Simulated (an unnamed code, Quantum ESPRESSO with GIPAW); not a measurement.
# SiP₂O₇: the ¹⁷O central transition at 11.7 and 23.5 T

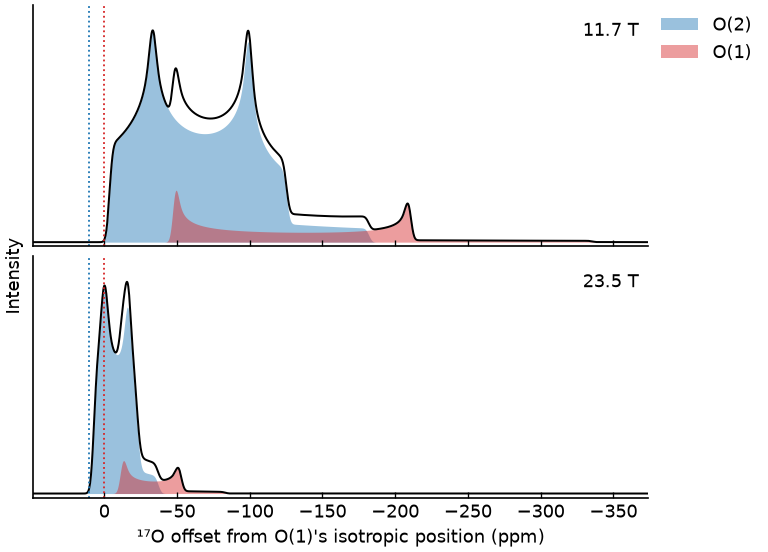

SiP₂O₇ (space group P6₃/m, No. 176). The magnetic shielding tensors come from a GIPAW calculation (PBEsol, Quantum ESPRESSO), after the atoms had been relaxed in the given cell. The field gradients at the nuclei come from a PBEsol calculation by the unnamed code on the same atoms. ¹⁷O has spin 5/2. Drawn is its central transition under fast spinning, to second order in the quadrupolar coupling, with 4.3 ppm of broadening; dotted lines mark the isotropic shifts.

| site | neighbours | atoms in the computed cell | offset (ppm) | C_Q (MHz) | η |
| --- | --- | --- | --- | --- | --- |
| O(2) | one P and one Si at 1.52 to 1.77 Å | 12 | 10.8 | 7.61 | 0.27 |
| O(1) | the bridge P–O–P (angle 180°) | 2 | 0.0 | 10.11 | 0.00 |

The steps and horns of the line aren't separate sites; they belong to crystallites turned differently against the field. In silica, couplings of ¹⁷O computed this way come out about a tenth above measured ones. The second-order effect pulls the line to the right of its isotropic position, the centre of gravity of O(1) by 134.3 ppm at 11.7 T and by 33.3 ppm at 23.5 T. In ppm it falls with the square of the field, so the width shrinks by the same factor, 4.0. The run says nothing on whether this crystal structure is the stable one.

Measured cost of this study's runs, whether or not they are used above (PBEsol, SiP2O7, 20 atoms, k-mesh 4×4×2), on shared hosts:

| program | run | cutoff | hardware | wall time |
| --- | --- | --- | --- | --- |
| unnamed code | SCF and fields at the nuclei | 420 eV | 4 threads of Arm Neoverse N1 | 4 s |

Each time is that of one step. Some steps read the files of earlier runs, which need not all be listed here.

[This study's Quantum ESPRESSO runs used a patched development version (8.0dev).]
